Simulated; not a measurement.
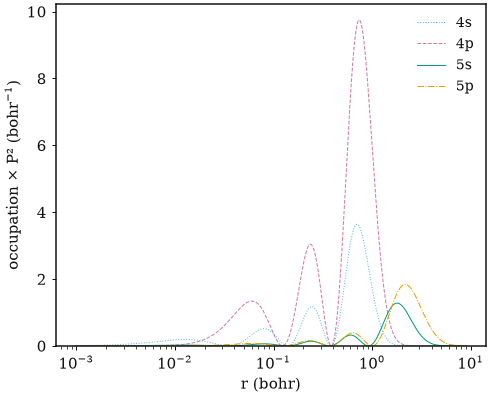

System: a free Te atom, configuration [Kr] 4d10 5s2 5p4. The calculation used the in-house radial solver at this level: scalar-relativistic Kohn-Sham, BLYP, spin-unpolarised, spherical densities, finite nucleus.

The plot shows the radial probability densities P² of 4s, 4p, 5p and 5s, each times its occupation.

### Describe it and give its main numbers.

4s: outer maximum at 0.701 bohr, ⟨r⟩ = 0.764 bohr, 3 nodes, eigenvalue −164.1 eV; 4p: outer maximum at 0.738 bohr, ⟨r⟩ = 0.821 bohr, 2 nodes, eigenvalue −114.1 eV; 5s: outer maximum at 1.79 bohr, ⟨r⟩ = 2.08 bohr, 4 nodes, eigenvalue −15.0 eV; 5p: outer maximum at 2.16 bohr, ⟨r⟩ = 2.68 bohr, 3 nodes, eigenvalue −5.80 eV.

The run behind this took 0.11 s (wall time) on one thread (processor not recorded).
